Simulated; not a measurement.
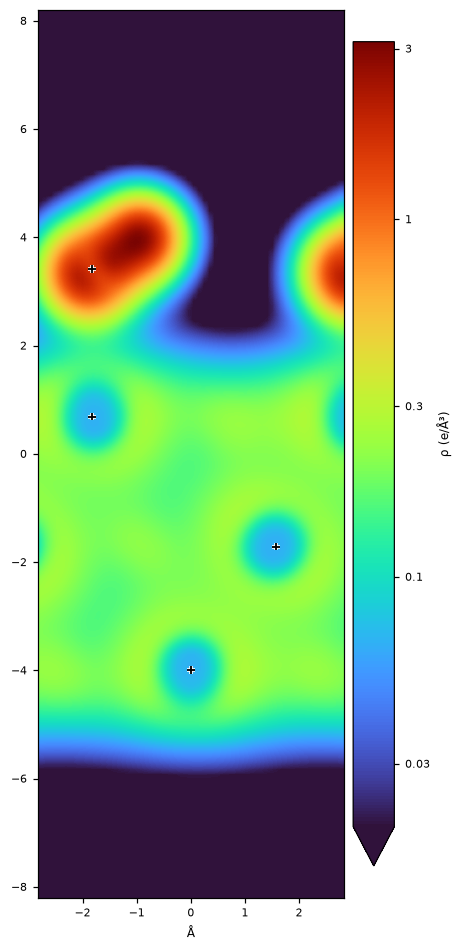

The valence charge density (pseudo) on a plane through atoms (crosses mark nuclei in the plane).

Theory: DFT PBE, scalar-relativistic, plane waves, PAW.

Candidates:
A. Ti$_{6}$Al$_{6}$CO (slab), a = 5.64 Å, b = 4.96 Å, c = 22.69 Å, α = 90.00°, β = 90.00°, γ = 90.00°. Not relaxed (largest force 1.7 eV/Å); computed without spin polarisation.
B. MgO, a = 3.59 Å, b = 3.59 Å, c = 4.17 Å, α = 90.00°, β = 90.00°, γ = 120.00°. Space group P6₃/mmc; a structure from a database of computed crystals, not necessarily the ambient phase; computed pressure about −2 GPa in this cell.

Which system is this?

Answer. Candidate A: Ti$_{6}$Al$_{6}$CO on the (100) plane of the calculation cell, a cut from vacuum to vacuum, which holds Al and C. Al–C (2.73 Å): ρ is about 0.15 e/Å³ halfway.

Time and hardware: of two timed runs behind this (PBE single point; inputs of 4 to 14 atoms), the shorter took 3.6 s of wall time and the longer 19 s, on 1 to 4 threads of Arm Neoverse V2. The hosts were shared with other jobs. The program was a development build.
